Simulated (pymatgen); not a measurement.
# Which form of Mn₂GeO₄?

Mn₂GeO₄ is shown here in two structures: orthorhombic Pnma with a = 10.691 Å, b = 6.295 Å and c = 5.064 Å, and orthorhombic Imma with a = 6.118 Å, b = 12.294 Å and c = 8.886 Å; both cells were computed by DFT. Both are simulations from the crystal structure: Cr Kα radiation (2.2910 Å), from 0° to 75°, kinematic theory, the atoms at rest. Lines under 2 % of the strongest are left out.

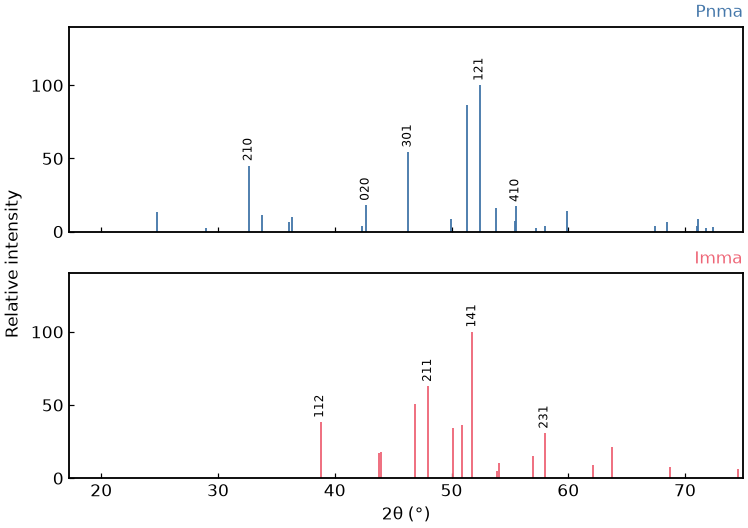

A line at 52.42° (100 %) points to Pnma: Imma has none within 0.6° of it. A line at 48.01° (63 %) points to Imma: Pnma has none within 0.6° of it. The Pnma form takes 12.2 Å³ an atom, the Imma form 11.9 Å³. The simulation doesn't tell which of the two is stable.

What the underlying runs cost (pymatgen, X-ray powder pattern, Mn2GeO4): 2 runs, 2.7 to 2.8 s each, on 1 thread of Arm Neoverse N1, shared host.
